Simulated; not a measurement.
# Li on the Zn site in ZnS: how the atoms around it move

Li on the Zn site in ZnS, a crystal with space group F4̄3m: charge state +1, in a supercell of 54 atoms. The atoms were relaxed with r²SCAN.

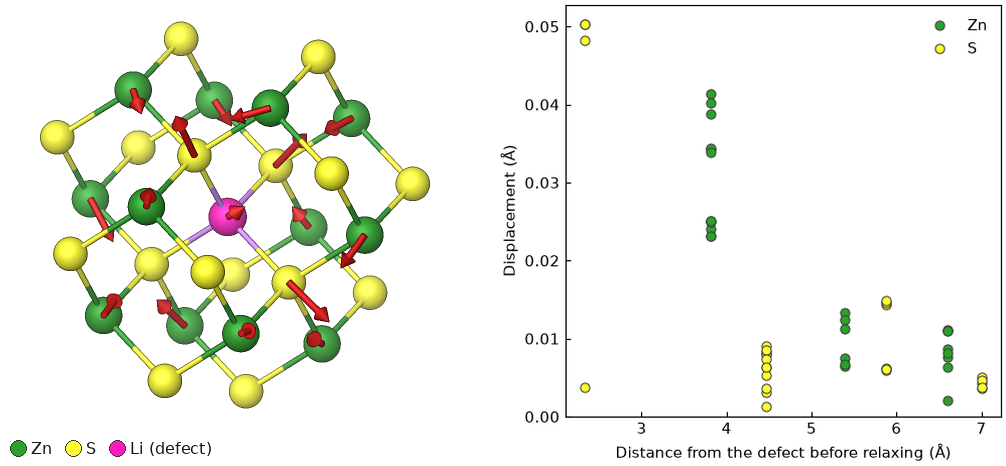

Left: the surroundings of the defect before relaxing, with arrows 30 times as long as the displacements. Right: how far each other atom moves.

The nearest neighbours of the Li atom are four S. Their distance from it grows from 2.33 to 2.37 Å on average. The largest displacement of another atom is 0.05 Å; beyond 5.7 Å, half the shortest distance between a defect and its periodic image, no atom moves by more than 0.02 Å.

The run (relaxation of atoms, r2SCAN, LiZn26S27, 54 atoms, charge +1, k-mesh 1×1×1, cutoff 500 eV) took 3.7 min on 4 threads of Arm Neoverse V2, shared host.
